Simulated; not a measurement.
## Run report: Ge₇Sb₈Te₂₀As (charge +1), single-point calculation (part 1 of 2)

The run: single-point calculation of Ge₇Sb₈Te₂₀As (defect cell, 36 atoms in the cell, total charge +1). Method and program: DFT PBE, scalar-relativistic, plane waves, PAW, spin-polarised.

The structure derives from a Materials Project entry. Figures and captions count atoms from 1; the log counts them from 0 in places.

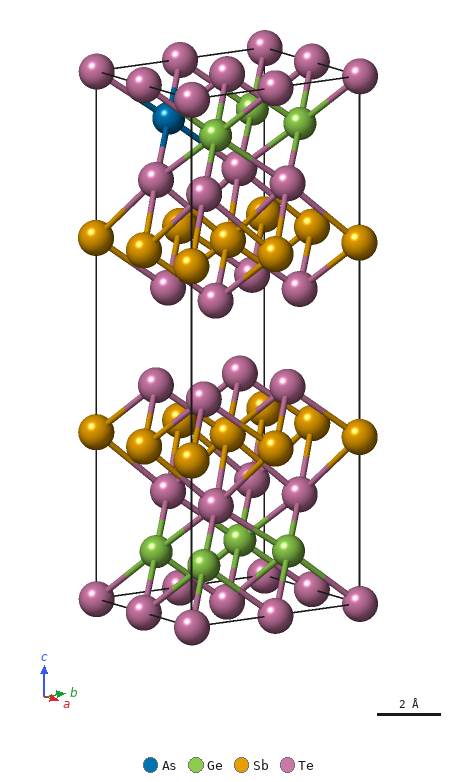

The structure (ball-and-stick view of the cell of the calculation, seen slightly off an axis). An atom can appear more than once, as a periodic image.

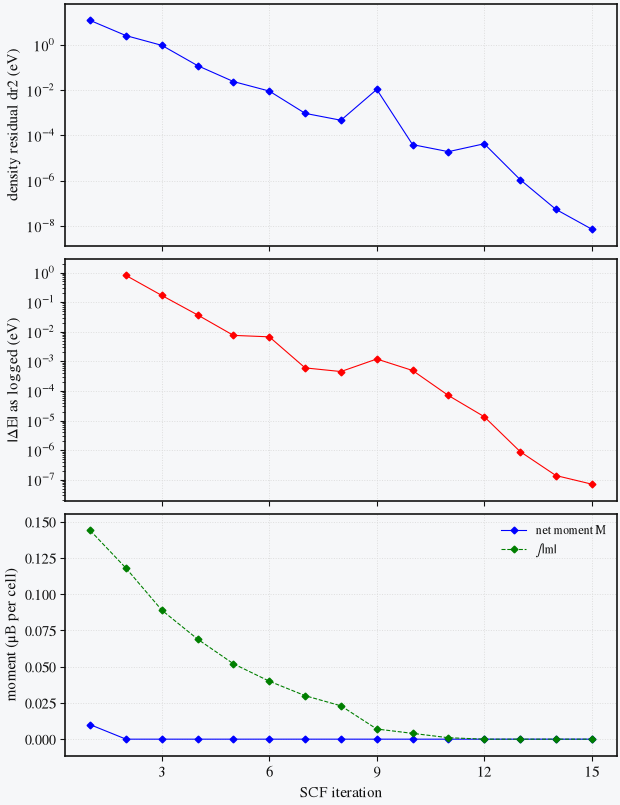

Convergence of the self-consistent field: density residual dr2, size of the energy change and magnetic moment against the SCF iteration. The residual falls unevenly and jumps up by a factor of two or more 2 times on the way down. The net moment stays at 0.0 μB per cell, and ∫|m| falls to zero.

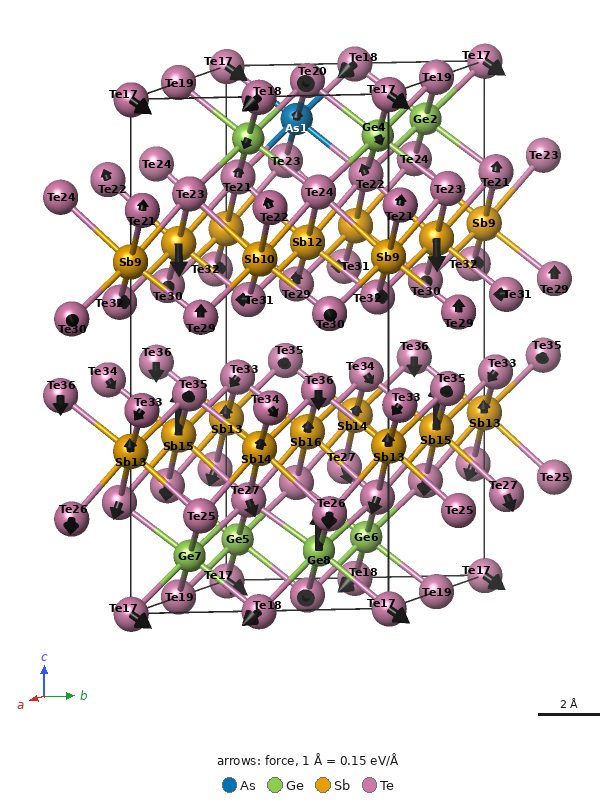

Forces on the atoms as black arrows (ball-and-stick view of the cell of the calculation, seen slightly off an axis; bonded neighbours outside the cell are drawn too; atoms are numbered from 1 in the order of the input). The largest act on Sb15 (0.25 eV/Å); Ge8 (0.21 eV/Å); Sb11 (0.17 eV/Å); Te17, Te18 (0.13 eV/Å), among others. The geometry is not a stationary point of this energy.

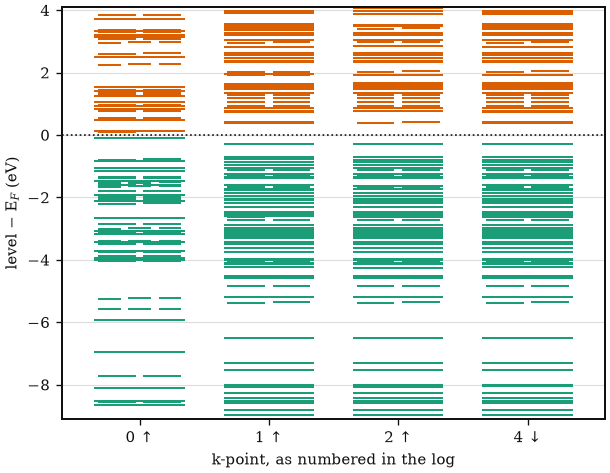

Kohn–Sham levels near the Fermi level (dotted) at the few k-points that the log prints; levels within 0.02 eV of each other stand side by side. Among these points the highest filled and lowest empty levels are 0.21 eV apart, which is the gap on the mesh.

The input that produced these results follows, with the program's output.

### The input
```yaml
crystal:
  lattice:
    - [8.588129, 0.0, 0.0]
    - [-4.294064, 7.437538, 0.0]
    - [0.0, 0.0, 17.101346]
  atoms:
    - { symbol: As, position: [0.1693057988, 0.3359475399, 0.9045748365], spin: 0.2 }
    - { symbol: Ge, position: [0.1673875834, 0.8341667529, 0.8996558698] }
    - { symbol: Ge, position: [0.6664429482, 0.3326164275, 0.8986787877] }
    - { symbol: Ge, position: [0.6665623916, 0.8346015347, 0.8991199514] }
    - { symbol: Ge, position: [0.3336458331, 0.1677350728, 0.0994225551] }
    - { symbol: Ge, position: [0.3333994132, 0.6659374122, 0.0990394036] }
    - { symbol: Ge, position: [0.8343789367, 0.1672962086, 0.0999076211] }
    - { symbol: Ge, position: [0.8370933062, 0.6696303571, 0.1053453999] }
    - { symbol: Sb, position: [-0.0005937731, -0.0004006285, 0.6836755261] }
    - { symbol: Sb, position: [-0.0006269004, 0.5005574875, 0.684151343] }
    - { symbol: Sb, position: [0.5003237729, 0.0009202001, 0.6869876264] }
    - { symbol: Sb, position: [0.5003536814, 0.5005972699, 0.6842914249] }
    - { symbol: Sb, position: [0.0003863963, 0.000718746, 0.315382478] }
    - { symbol: Sb, position: [0.0003622031, 0.4999052796, 0.3158472738] }
    - { symbol: Sb, position: [0.501554793, 0.0013418579, 0.314986769] }
    - { symbol: Sb, position: [0.4994950215, 0.4998361649, 0.3159321168] }
    - { symbol: Te, position: [0.0008464217, 0.0028407294, -0.0011620879], spin: 0.2 }
    - { symbol: Te, position: [0.0012421989, 0.4987689793, -0.0012545985], spin: 0.2 }
    - { symbol: Te, position: [0.4996954216, 0.0002551604, 0.0001251046] }
    - { symbol: Te, position: [0.4955613859, 0.4983420254, -0.0015396105], spin: 0.2 }
    - { symbol: Te, position: [0.3314630733, 0.1685012082, 0.8037938544], spin: 0.2 }
    - { symbol: Te, position: [0.3315032007, 0.6640163334, 0.8038946072], spin: 0.2 }
    - { symbol: Te, position: [0.8360424021, 0.1684564167, 0.8037806841], spin: 0.2 }
    - { symbol: Te, position: [0.8329011738, 0.6668655239, 0.8019979481] }
    - { symbol: Te, position: [0.1663310377, 0.3335435576, 0.1975947178] }
    - { symbol: Te, position: [0.1661791312, 0.8334496284, 0.1963806352] }
    - { symbol: Te, position: [0.6666666876, 0.3342621217, 0.196264759] }
    - { symbol: Te, position: [0.6666048884, 0.8331314597, 0.1962336758] }
    - { symbol: Te, position: [0.1662177655, 0.3335595908, 0.5835165365] }
    - { symbol: Te, position: [0.1664768596, 0.8335468964, 0.5854564841] }
    - { symbol: Te, position: [0.6659822794, 0.3333954331, 0.5854371385] }
    - { symbol: Te, position: [0.6658504199, 0.8333179662, 0.5853563096] }
    - { symbol: Te, position: [0.332581351, 0.1670576225, 0.4147441111] }
    - { symbol: Te, position: [0.3328412526, 0.6665127126, 0.4147562374] }
    - { symbol: Te, position: [0.834293033, 0.1674128453, 0.4149357775] }
    - { symbol: Te, position: [0.8328672829, 0.6667895197, 0.4165186224] }
magnetization:
  spin_polarized: true
total_charge: 1
basis:
  ecutwfc: 420
  fft_grid_basis: typed
kpoints:
  mp_grid: { grid: [3, 3, 1] }
hamiltonian:
  xc: pbe
  pseudopotentials: { kind: paw }
scf:
  occupations: { method: gaussian, width: 0.05 }
output:
  forces: true
  stress: false
  eigenvalues: true
  bader: true
  write_density: true
  volumetric_format: npy
  populations: true
```

Run as:
```bash
dft run input.yaml --threads 8 --pin off --max-ram 16384MiB --backend cpu --events-out ev --progress --plain --runs-dir out
```

### Log
```
Engine: dft, x86_64-unknown-linux-gnu
Pseudopotentials: kind: paw
Pseudopotential: As, paw, valence charge 15, recommended cutoff 420 eV (normal), As.paw
Pseudopotential: Ge, paw, valence charge 14, recommended cutoff 420 eV (normal), Ge.paw
Pseudopotential: Sb, paw, valence charge 15, recommended cutoff 420 eV (normal), Sb.paw
Pseudopotential: Te, paw, valence charge 16, recommended cutoff 420 eV (normal), Te.paw
Functional definition: PBE
  parameter kappa = 0.804
  parameter beta = 0.06672455060314922
  exchange = pbe_x(kappa = kappa, mu = beta*pi^2/3)
  correlation = pbe_c(beta = beta)
Crystal: 36 atoms, lattice volume = 1092.341 Å³
Basis set: ecut = 420 eV, 21351 PW (Γ), exchange–correlation on 120×120×240 points (8 copies of the dense FFT grid, shifted against one another)
Bands: 333, of which v1, the nominal top of the filled ones, is band 276 counted from 1 (275 counted from 0)
Symmetry: 1 space group operations
Space group: P1 (ITA 1), of the structure as read, at distance tolerance 1.0e-4 Å
Magnetic group: BNS 1.1 (UNI 1), of the structure as read, at distance tolerance 1.0e-4 Å
k-points: 5 of 9 (time reversal used)
Non-local potential: As, projectors of the file, l = 0: 2, l = 1: 2, l = 2: 3, l = 3: 1
Non-local potential: Ge, projectors of the file, l = 0: 2, l = 1: 2, l = 2: 3, l = 3: 1
Non-local potential: Sb, projectors of the file, l = 0: 2, l = 1: 2, l = 2: 2, l = 3: 2
Non-local potential: Te, projectors of the file, l = 0: 2, l = 1: 2, l = 2: 2, l = 3: 2
PAW form: soft (Blöchl's): semilocal exchange-correlation on the pseudo side does not see the compensation charge
PAW one-centre angular grid: As, 590 points (default); XC on 64 Gauss nodes
PAW one-centre angular grid: Ge, 590 points (default); XC on 64 Gauss nodes
PAW one-centre angular grid: Sb, 590 points (default); XC on 64 Gauss nodes
PAW one-centre angular grid: Te, 590 points (default); XC on 64 Gauss nodes
Initial density: superposition of atomic densities (chi_scale 0.1, normalization cell)
Starting moments: Σ|m| = 1.4 μB on 7 of 36 sites
Initial wavefunctions: pseudopotential atomic-orbital guess
Functional: x = pbe(κ = 0.804, μ = 0.2195149727645171), c = pbe(β = 0.06672455060314922)
iter 1 solved again at ethr=2.17e-3 eV; its pass at ethr=3.10e-3 eV (dr2=1.20e1 eV) is discarded
SCF iter   1: F=—  HF=-226409.649578 eV  |F-HF|=—  |Δ(HF+E_count)|=         —  Δρ=9.23e-3 (↑8.24e-3 ↓9.23e-3)  dr2=1.21e1  dr2_m=2.07e-1  M=0.010 μB ∫|m|=0.144 μB  β_m=0.30  ethr=2.17e-3  ⟨swp⟩=3.0  Hψ=16336  notcnv=0
preconditioner: auto → Resta (q_TF=auto, 2.435 Å⁻¹)  ε∞=4.5  [insulator: Δε(μ)=0.096 eV  Ē_g=8.304 eV  σ=0.050 eV  W_gap=0.83  n_scr=270 (ndim 8)  ℏωp=15.6 eV  f_vac=0.009  D(μ)=1.67/eV (n_scr^D=2)  ε∞_Penn≈4.5]
spin=Collinear: Resta preconditioning applied to the charge; magnetization (m = ρ↑ − ρ↓) channel mixes plain (no charge-response kernel on spin).
SCF iter   2: F=—  HF=-226408.853349 eV  |F-HF|=—  |Δ(HF+E_count)|=   7.96e-1  Δρ=6.50e-3 (↑6.16e-3 ↓6.50e-3)  dr2=2.58e0  dr2_m=1.03e-1  M=0.000 μB ∫|m|=0.118 μB  β_m=0.30  ethr=2.17e-3  ⟨swp⟩=3.4  Hψ=6413  notcnv=0  defer=61
SCF iter   3: F=—  HF=-226408.685641 eV  |F-HF|=—  |Δ(HF+E_count)|=   1.68e-1  Δρ=4.71e-3 (↑4.40e-3 ↓4.71e-3)  dr2=9.58e-1  dr2_m=5.10e-2  M=0.000 μB ∫|m|=0.089 μB  β_m=0.30  ethr=4.68e-4  ⟨swp⟩=2.0  Hψ=3484  notcnv=0  defer=372
SCF iter   4: F=—  HF=-226408.648732 eV  |F-HF|=—  |Δ(HF+E_count)|=   3.69e-2  Δρ=2.12e-3 (↑2.12e-3 ↓2.09e-3)  dr2=1.21e-1  dr2_m=2.53e-2  M=0.000 μB ∫|m|=0.069 μB  β_m=0.30  ethr=1.74e-4  ⟨swp⟩=3.6  Hψ=3785  notcnv=0  defer=450
SCF iter   5: F=—  HF=-226408.656262 eV  |F-HF|=—  |Δ(HF+E_count)|=   7.53e-3  Δρ=1.27e-3 (↑1.25e-3 ↓1.27e-3)  dr2=2.40e-2  dr2_m=1.26e-2  M=0.000 μB ∫|m|=0.052 μB  β_m=0.30  ethr=2.20e-5  ⟨swp⟩=1.4  Hψ=3670  notcnv=0  defer=477
SCF iter   6: F=—  HF=-226408.662992 eV  |F-HF|=—  |Δ(HF+E_count)|=   6.73e-3  Δρ=8.38e-4 (↑8.38e-4 ↓8.15e-4)  dr2=9.13e-3  dr2_m=6.26e-3  M=0.000 μB ∫|m|=0.040 μB  β_m=0.30  ethr=4.35e-6  ⟨swp⟩=2.0  Hψ=3477  notcnv=0  defer=477
SCF iter   7: F=—  HF=-226408.663593 eV  |F-HF|=—  |Δ(HF+E_count)|=   6.01e-4  Δρ=5.77e-4 (↑5.59e-4 ↓5.77e-4)  dr2=9.44e-4  dr2_m=3.12e-3  M=0.000 μB ∫|m|=0.030 μB  β_m=0.30  ethr=1.65e-6  ⟨swp⟩=2.0  Hψ=3451  notcnv=0  defer=477
Mixer restart at iter 7: flushing history
spin-set hold released at iteration 7 (site moments contracting): the magnetisation degrees of freedom join the quasi-Newton model from the next iteration; the mixer history was flushed
SCF iter   8: F=—  HF=-226408.664046 eV  |F-HF|=—  |Δ(HF+E_count)|=   4.52e-4  Δρ=4.05e-4 (↑3.99e-4 ↓4.05e-4)  dr2=4.68e-4  dr2_m=1.55e-3  M=0.000 μB ∫|m|=0.023 μB  β_m=0.64  ethr=1.71e-7  ⟨swp⟩=2.0  Hψ=3404  notcnv=0  defer=477
SCF iter   9: F=—  HF=-226408.665248 eV  |F-HF|=—  |Δ(HF+E_count)|=   1.20e-3  Δρ=1.10e-4 (↑9.41e-5 ↓1.10e-4)  dr2=1.08e-2  dr2_m=2.52e-5  M=0.000 μB ∫|m|=0.007 μB  β_m=0.48  ethr=8.48e-8  ⟨swp⟩=2.0  Hψ=3810  notcnv=0  defer=477  recentre
SCF iter  10: F=—  HF=-226408.664757 eV  |F-HF|=—  |Δ(HF+E_count)|=   4.91e-4  Δρ=2.55e-5 (↑2.52e-5 ↓2.55e-5)  dr2=3.91e-5  dr2_m=1.09e-6  M=-0.000 μB ∫|m|=0.004 μB  β_m=0.74  ethr=8.48e-8  ⟨swp⟩=2.0  Hψ=3450  notcnv=0  defer=477
SCF iter  11: F=—  HF=-226408.664687 eV  |F-HF|=—  |Δ(HF+E_count)|=   7.03e-5  Δρ=1.11e-5 (↑1.11e-5 ↓1.11e-5)  dr2=1.91e-5  dr2_m=1.12e-7  M=-0.000 μB ∫|m|=0.001 μB  β_m=0.87  ethr=7.09e-9  ⟨swp⟩=2.0  Hψ=4292  notcnv=0  defer=486
SCF iter  12: F=—  HF=-226408.664700 eV  |F-HF|=—  |Δ(HF+E_count)|=   1.35e-5  Δρ=6.86e-6 (↑6.74e-6 ↓6.86e-6)  dr2=4.27e-5  dr2_m=3.50e-9  M=-0.000 μB ∫|m|=0.000 μB  β_m=0.70  ethr=3.45e-9  ⟨swp⟩=2.0  Hψ=3808  notcnv=0  defer=486
SCF iter  13: F=—  HF=-226408.664699 eV  |F-HF|=—  |Δ(HF+E_count)|=   9.00e-7  Δρ=2.26e-6 (↑2.19e-6 ↓2.26e-6)  dr2=1.12e-6  dr2_m=2.42e-9  M=0.000 μB ∫|m|=0.000 μB  β_m=0.64  ethr=3.45e-9  ⟨swp⟩=2.0  Hψ=3372  notcnv=0  defer=486
SCF iter  14: F=—  HF=-226408.664699 eV  |F-HF|=—  |Δ(HF+E_count)|=   1.39e-7  Δρ=1.02e-6 (↑8.99e-7 ↓1.02e-6)  dr2=5.38e-8  dr2_m=3.01e-9  M=0.000 μB ∫|m|=0.000 μB  β_m=0.82  ethr=1.81e-11  ⟨swp⟩=11.5  Hψ=18963  notcnv=0
SCF iter  15: F=-226408.664699 eV  HF=-226408.664699 eV  |F-HF|=5.59e-9  |Δ(HF+E_count)|=   7.11e-8  Δρ=2.95e-7 (↑2.95e-7 ↓2.93e-7)  dr2=7.19e-9  dr2_m=2.11e-10  M=0.000 μB ∫|m|=0.000 μB  ethr=9.74e-12  ⟨swp⟩=3.0  Hψ=6869  notcnv=0
SCF 1 converged in 15 iterations: F = -226408.664699 eV  dr2 = 7.19e-9
  greatest PAW one-centre occupation: 0.999 electrons in one spin orbital (limit 2), on the As atom at site 0 (counted from 0), in its partial waves of l = 2
WARN: the starting moments were not kept: the SCF closed with an absolute magnetisation of 6.8e-5 μB, where they sum to 1.4 μB in size (7 sites). That is at most 0.1 of that sum. Measured as dr2_m measures the in/out step, that magnetisation stands 3.2e-11 eV from none, at or under the dr2_threshold of 1.0e-7 eV: it is no larger than a step whose dr2_m would equal this threshold. The system may hold no moment; this SCF shows only that its start led to no more than that. To try another start: raise the starting moments (crystal.atoms[].spin, magnetization.per_species, magnetization.initial_magnetization, or on a non-collinear deck that types none of these the spinor_matrix: blocks that start its atoms; where the total moment is fixed, keep their sum and leave initial_magnetization as it is; typed ones take the place of any that the run laid by itself, positive ones on a crystal's lanthanoids without a Hubbard term where scf.initial_density.shell_occupations: [] is typed) or, if the notice of its spin-set hold's release reads "site moments contracting" or "site moments show no strong build", lengthen the hold (scf.mixing.spin_hold: { on: { confirm: 4 } }). Each may lead to a state that holds a moment. A second SCF, from the converged charge density, with the starting moments and any scf.initial_density.shell_occupations laid on it anew, would have followed, and was not run: the deck does not ask for one (magnetization.retry_lost_moments is false, the default). To let it run, set magnetization.retry_lost_moments: true and run the deck again, where that key's refused combinations let it; where memory then withholds it, that run's warning says so.
SCF converged after 15 iterations
Magnetization: 0.0000 μB (276.0000 up, 276.0000 down)
Absolute magnetization: 0.0001 μB (∫|ρ↑−ρ↓|, with the PAW one-centre terms)
Spin contamination: 0.0000 ħ² per cell (⟨S²⟩ above its minimum at these occupations)
Per-site moments (μB) at R_I (Å): [(-1.2357310878501404e-6, 1.2002248022621684), (1.987141755304684e-6, 1.2280680996947264), (1.967615676662626e-6, 1.2234194275398451), (1.9739887642914657e-6, 1.225365307860431), (1.0697496369172462e-6, 1.2290551915834589), (1.1111488255703247e-6, 1.230909546378751), (1.070038193677315e-6, 1.2296613672462307), (9.280950309289146e-7, 1.196565145203227), (2.2258426010025839e-7, 1.234741157746818), (2.4871697406258e-7, 1.2362894128309478), (3.1442685260700695e-7, 1.2464535066563889), (2.5438802251411635e-7, 1.2365215403908603), (2.5187656658954075e-8, 1.236933778710243), (1.9302575469669295e-8, 1.2358467585630233), (1.0091000314127086e-7, 1.2406577315667044), (2.2541499073588482e-8, 1.236220115849833), (-2.9626652829179127e-6, 1.2192758538070572), (-2.9055055928435833e-6, 1.2132274950052921), (-7.229948652273654e-7, 1.2400559269343618), (-2.7800980551871897e-6, 1.2002248022621684), (-3.4153290914865496e-6, 1.2265246990026186), (-3.377478970705771e-6, 1.2280300368036958), (-3.4870442173060504e-6, 1.2234194275398451), (-7.631511093363467e-7, 1.231560968784927), (-4.837247771778119e-7, 1.2296613672462307), (-3.95709783785653e-7, 1.196565145203227), (-4.230084575482781e-7, 1.2124760289745227), (-4.1464499881156136e-7, 1.2087965988747447), (3.5504281467533564e-7, 1.244584314636558), (1.0968115623119409e-6, 1.234741157746818), (1.1156378114180787e-6, 1.2365215403908603), (1.1177729908567702e-6, 1.2362364981205656), (2.0581023301519248e-7, 1.236220115849833), (2.078619577284875e-7, 1.2358467585630233), (2.1799635721699577e-7, 1.2365955895637502), (3.18810804710051e-7, 1.244816587190538)]
Free energy (F): -226408.664699 eV
Harris-Foulkes:  -226408.664699 eV  (|F-HF|=5.59e-9)
Internal energy: -226408.664601 eV  (E = F + TS)
E sigma→0 (E₀):  -226408.664650 eV
Entropy (-TS):   -0.000099 eV (-0.003 meV/atom)
Fermi energy:    9.212462 eV
--- Per-component energies (eV) ---
  E_band       = -7874.111646
  E_kinetic    = 6102.257969
  E_local      = -59509.112884  (includes V_loc(G=0)·N_el)
  E_nonlocal   = -1093.386120
  E_hartree    = 31703.592951
  E_xc         = -4184.206427
  E_vxc        = -3358.806506  (∫ρ·V_xc dr)
  E_paw        = -145773.503069  (= ΣΔE_a)
  E_vpaw       = -13422.248697  (= ΣTr[D̂ρ^β])
  E_aug_tail   = -0.001582  (compensation charges beyond the density's cutoff)
  E_ewald      = -53654.305438
  E_smearing   = -0.000099  (= −TS)
  E_closure    = -0.000000  (closes the sum)
  E_deformation_potential = 14.008002  (in the stress; not in F)
  Σ components = -226408.664699   (vs F -226408.664699, Δ=0.00e0)
```

Timing: the run behind this (36 atoms in its input) took 2.3 min on 8 threads of AMD EPYC 7R43 (Zen 3), with a peak memory of 12 GiB. The host was shared, so the time is rough. The program was a development build.
